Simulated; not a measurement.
# Resistance of the fcc Cu(111) / fcc Pt(111) interface, part 3 of 3

Aim: the specific resistance of the fcc Cu(111) / fcc Pt(111) interface. Experiment: current-perpendicular-to-plane resistances of sputtered multilayers at 4.2 K give 2AR = 1.5 ± 0.1 fΩ m² (J. Bass, CPP magnetoresistance of magnetic multilayers: a critical review, arXiv:1511.07387 (2015), Table 10). Those interfaces are textured, rough and intermixed over some layers.

unnamed code; plane-wave DFT, PBE, PAW files; ballistic transport by layer matching (Landauer), zero bias (the session's first sound run).

So far, transmission per spin nearest the Fermi level: step 2 (transmission: PBE) 0.639; step 6 (LDA) 0.639; step 8 (r2SCAN, cutoff 500 eV) 0.623; step 10 (k-mesh 17×17×1, in plane spacing 2.5562 Å, lattice of Cu, PBE) 0.561; step 12 (k-mesh 15×15×1, in plane spacing 2.7731 Å, lattice of Pt, PBE) 0.697.

### 14. Transmission: PBE with spin-orbit coupling, k-mesh 14×14×1, least span asked of the mesh across the current 70 Å

Heavy elements are present, so the run is repeated with two-component spinors; it costs several times more and takes a coarser mesh. To save time only the energies from -0.04 to 0.04 eV are solved. The mesh is 32×32 and the cutoff, the files' own for this level, 420 eV.

This step: plane-wave DFT, PBE, fully relativistic PAW files, spin-orbit coupling; ballistic transport by layer matching (Landauer), zero bias.

input.yaml

```yaml
crystal:
  lattice:
    - [2.6646470521, 0.0, 0.0]
    - [-1.332323526, 2.3076520392, 0.0]
    - [0.0, 0.0, 39.3568880088]
  atoms:
    - { symbol: Cu, position: [0.0, 0.0, 0.025408513] }
    - { symbol: Cu, position: [0.3333333333, 0.6666666667, 0.0742085026] }
    - { symbol: Cu, position: [0.6666666667, 0.3333333333, 0.1230084922] }
    - { symbol: Cu, position: [0.0, 0.0, 0.1718084819] }
    - { symbol: Cu, position: [0.3333333333, 0.6666666667, 0.2206084715] }
    - { symbol: Cu, position: [0.6666666667, 0.3333333333, 0.2694084611] }
    - { symbol: Cu, position: [0.0, 0.0, 0.3182084507] }
    - { symbol: Cu, position: [0.3333333333, 0.6666666667, 0.3670084404] }
    - { symbol: Cu, position: [0.6666666667, 0.3333333333, 0.41580843] }
    - { symbol: Pt, position: [0.0, 0.0, 0.4713639855] }
    - { symbol: Pt, position: [0.3333333333, 0.6666666667, 0.533675107] }
    - { symbol: Pt, position: [0.6666666667, 0.3333333333, 0.5959862285] }
    - { symbol: Pt, position: [0.0, 0.0, 0.65829735] }
    - { symbol: Pt, position: [0.3333333333, 0.6666666667, 0.7206084715] }
    - { symbol: Pt, position: [0.6666666667, 0.3333333333, 0.782919593] }
    - { symbol: Pt, position: [0.0, 0.0, 0.8452307145] }
    - { symbol: Pt, position: [0.3333333333, 0.6666666667, 0.9075418359] }
    - { symbol: Pt, position: [0.6666666667, 0.3333333333, 0.9698529574] }
kpoints:
  mp_grid: { grid: [14, 14, 1] }
hamiltonian:
  xc: pbe
  pseudopotentials: { kind: paw_fr }
scf:
  occupations: { method: fermi_dirac, width: 0.1 }
output:
  transmission:
    leads: [[3, 4], [12, 13]]
    kmesh: [32, 32]
    e_range: [-0.04, 0.04]
    de: 0.04
magnetization:
  noncollinear: true
  spin_orbit: true
```

Run with:

```bash
$ dft run input.yaml --threads 4 --pin off --max-ram 15360MiB --backend cpu --events-out ev --progress --plain --runs-dir out
```

Numbers of over 12 decimals in the logs are rounded to 6 here.

Output:

```text
[...]
non-collinear run that drives no moment, with spin-orbit: no starting moment large enough to seed its density (crystal.atoms[].spin), no starting occupations that ask for one, no magnetisation constraint and no magnetic field, so the semilocal B_xc is pinned to zero
Crystal: 18 atoms, lattice volume = 242.009 Å³
Basis set: ecut = 420 eV, 4817 PW (Γ)
Bands: 400, of which v1, the nominal top of the filled ones, is band 333 counted from 1 (332 counted from 0)
Symmetry: 12 space group operations + 12 with time reversal
[...]
k-points: 24 of 196
Projection manifold: j_resolved (fully-relativistic pseudo-atomic orbitals)
[...]
SCF iter   1: F=—  HF=-172660.811723 eV  |F-HF|=—  |Δ(HF+E_count)|=         —  Δρ=1.33e-1  dr2=5.49e2  dr2_m=0.00e0 (ungated)  ethr=3.10e-3  |M|=0.00e0 ∫|m|=0.00e0 μB  |m|>n=0.0e0 m-floor=0.0e0 τ_xc=0.0e0  β_m=0.30  ⟨swp⟩=6.0  Hψ=21521  notcnv=0  defer=704
[...]
spin=Noncollinear: Kerker preconditioning applied to the charge; magnetization (m_x, m_y, m_z) channels mix plain (no charge-response kernel on spin).
SCF iter   2: F=—  HF=-172652.325566 eV  |F-HF|=—  |Δ(HF+E_count)|=    8.49e0  Δρ=7.84e-2  dr2=2.84e2  dr2_m=0.00e0 (ungated)  ethr=3.10e-3  |M|=0.00e0 ∫|m|=0.00e0 μB  |m|>n=0.0e0 m-floor=0.0e0 τ_xc=0.0e0  β_m=0.46  ⟨swp⟩=2.4  Hψ=8131  notcnv=0  defer=932
[...]
SCF iter  21: F=-172647.998869 eV  HF=-172647.998869 eV  |F-HF|=1.65e-8  |Δ(HF+E_count)|=   4.83e-9  Δρ=3.15e-6  dr2=2.29e-8  dr2_m=0.00e0 (ungated)  ethr=3.00e-11  |M|=0.00e0 ∫|m|=0.00e0 μB  |m|>n=0.0e0 m-floor=0.0e0 τ_xc=0.0e0  ⟨swp⟩=10.0  Hψ=17709  notcnv=0
SCF 1 converged in 21 iterations: F = -172647.998869 eV  dr2 = 2.29e-8
[...]
transmission: 354 of 3468 steps passed
transmission: 696 of 3468 steps passed
[...]
transmission: 3468 of 3468 steps passed
SCF converged after 21 iterations
Magnetization: |M| = 0.0000 μB,  M = (+0.0000, +0.0000, +0.0000) μB
Absolute magnetization: 0.0000 μB (∫|m|)
  site 0: m = (+0.0000, +0.0000, +0.0000) μB, |m| = 0.0000 μB  (R = 1.02 Å)
  site 1: m = (+0.0000, +0.0000, +0.0000) μB, |m| = 0.0000 μB  (R = 1.02 Å)
  site 2: m = (+0.0000, +0.0000, +0.0000) μB, |m| = 0.0000 μB  (R = 1.02 Å)
  site 3: m = (+0.0000, +0.0000, +0.0000) μB, |m| = 0.0000 μB  (R = 1.02 Å)
  site 4: m = (+0.0000, +0.0000, +0.0000) μB, |m| = 0.0000 μB  (R = 1.02 Å)
  site 5: m = (+0.0000, +0.0000, +0.0000) μB, |m| = 0.0000 μB  (R = 1.02 Å)
  site 6: m = (+0.0000, +0.0000, +0.0000) μB, |m| = 0.0000 μB  (R = 1.02 Å)
  site 7: m = (+0.0000, +0.0000, +0.0000) μB, |m| = 0.0000 μB  (R = 1.02 Å)
  site 8: m = (+0.0000, +0.0000, +0.0000) μB, |m| = 0.0000 μB  (R = 1.02 Å)
  site 9: m = (+0.0000, +0.0000, +0.0000) μB, |m| = 0.0000 μB  (R = 1.10 Å)
  site 10: m = (+0.0000, +0.0000, +0.0000) μB, |m| = 0.0000 μB  (R = 1.10 Å)
  site 11: m = (+0.0000, +0.0000, +0.0000) μB, |m| = 0.0000 μB  (R = 1.10 Å)
  site 12: m = (+0.0000, +0.0000, +0.0000) μB, |m| = 0.0000 μB  (R = 1.10 Å)
  site 13: m = (+0.0000, +0.0000, +0.0000) μB, |m| = 0.0000 μB  (R = 1.10 Å)
  site 14: m = (+0.0000, +0.0000, +0.0000) μB, |m| = 0.0000 μB  (R = 1.10 Å)
  site 15: m = (+0.0000, +0.0000, +0.0000) μB, |m| = 0.0000 μB  (R = 1.10 Å)
  site 16: m = (+0.0000, +0.0000, +0.0000) μB, |m| = 0.0000 μB  (R = 1.10 Å)
  site 17: m = (+0.0000, +0.0000, +0.0000) μB, |m| = 0.0000 μB  (R = 1.10 Å)
Free energy (F): -172647.998869 eV
[...]
Internal energy: -172647.542438 eV  (E = F + TS)
E sigma→0 (E₀):  -172647.770654 eV
Entropy (-TS):   -0.456431 eV (-25.357 meV/atom)
Fermi energy:    20.533344 eV
[...]
--- Band table (eV; the first three rows and the last of 24) ---
  k-point 0: bands = [... 329 lower, 19.3780, 19.4681, 19.4681, 19.4925, 19.4925, 19.5537, 19.5537, 19.5838, ... 63 higher]
  k-point 1: bands = [... 329 lower, 19.3461, 19.4147, 19.4147, 19.4791, 19.4791, 19.5208, 19.5208, 19.6770, ... 63 higher]
  k-point 2: bands = [... 329 lower, 19.2510, 19.4207, 19.4207, 19.4584, 19.4584, 19.6221, 19.6221, 19.6773, ... 63 higher]
  k-point 23: bands = [... 329 lower, 22.5470, 22.6710, 22.6710, 22.9708, 22.9708, 23.3063, 23.3063, 23.6940, ... 63 higher]
--- Transmission ---
  basis      : 55 plane waves across, 34 finite elements along
  points     : 102, standing for a mesh of 32 x 32
[...]
channels       : 1.753906e0 of both spins
[...]
slowest decay  : 0.1360 /Å at (0.4062, 0.1562)
[...]
channels       : 1.982422e0 of both spins
[...]
slowest decay  : 0.0463 /Å at (0.2812, 0.0938)
  junction   : crystal 0 to crystal 1, 8.94 to 26.44 Å
    transmission   : 1.209505e0 of both spins
[...]
```

The job ended after 11 min (4 threads of Arm Neoverse V1, shared host; peak memory 6.1 GiB).

This step gave:

```yaml
free_energy: -172647.9989 eV
energy_at_zero_smearing: -172647.7707 eV
fermi_energy: 20.53 eV
cell_area: 6.149 Å²
step_of_the_lead_s_potential: 1.3 meV
step_of_the_upper_lead_s_potential: 3.1 meV
```

Both spins together. The transmission, zone mean by energy, zero at the Fermi level:

| energy (eV) | transmission, zone mean |
| --- | --- |
| -0.0400 | 1.23 |
| 0.0000 | 1.21 |
| 0.0400 | 1.19 |

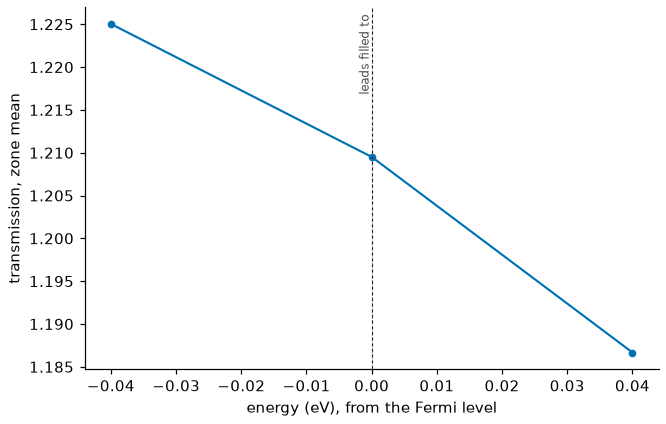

Transmission, zone mean, plotted against energy.

Over the solved energies the transmission, both spins together, lies between 1.19 and 1.23, out of 1.75 channels of the lead on average (up to 1.75).

### 15. Resistance: PBE with spin-orbit coupling

This step: plane-wave DFT, PBE, fully relativistic PAW files, spin-orbit coupling; ballistic transport by layer matching (Landauer), zero bias; specific resistance of one interface, 1/T less the mean of the leads' 1/N.

Numbers from this step:

```
area resistance                                           : 0.4582 fΩ m²
T over the leads' mean channel count                      : 0.6495
twice the interface resistance (2AR, or 2AR* for magnets) : 0.9163 fΩ m²
```

Twice the interface resistance is 0.916 fΩ m² here, against 0.864 in the first run; 65.0 % of the two leads' mean channel count pass, 64.8 % before.

### 16. Outcome

```
2AR, PBE                                                            : 0.864 fΩ m²
2AR, LDA                                                            : 0.880 fΩ m²
2AR, r2SCAN                                                         : 0.898 fΩ m²
2AR, PBE on the lower metal's lattice                               : 0.952 fΩ m²
2AR, PBE on the upper metal's lattice                               : 1.10 fΩ m²
2AR, PBE with spin-orbit coupling                                   : 0.916 fΩ m²
twice the interface resistance (2AR, or 2AR* for magnets), measured : 1.5 fΩ m² at 4.2 K (measured, sputtered multilayers; J. Bass, CPP magnetoresistance of magnetic multilayers: a critical review, arXiv:1511.07387 (2015), Table 10)
```

In words: One interface gives 2AR = 0.864 fΩ m² (PBE). The functionals span 0.864 to 0.898 fΩ m². A mesh a third as fine gives 0.988 against 0.864 fΩ m². The misfit of 8.1 % is shared out in plane at constant volume, which leaves both metals far from their own cubic or hexagonal shape; the values belong to these strained forms. With a misfit of 8.1 %, the choice of the common lattice gives 0.952 on the lower metal's and 1.10 fΩ m² on the upper one's. Spin-orbit coupling changes it from 0.86 to 0.92 fΩ m², on a coarser mesh. Against the measured 1.5 fΩ m², PBE gives 0.864, a ratio of 0.58: a clear miss. A misfit of 8.1 % forced into one lattice distorts both Fermi surfaces, while real films relax by dislocations. The formula assumes diffuse scattering between interfaces; layers sit on ideal sites at each metal's own atomic volume.

[Logs are printed without paths, hosts, clocks, repeated set-up lines and the standing remarks that a program may print on its own settings, such as how far it seeks lower states.]

[Hosts, paths, dates, database ids (printed as entryN), source tags and the programs' standing remarks are cut or masked in the printed files.]
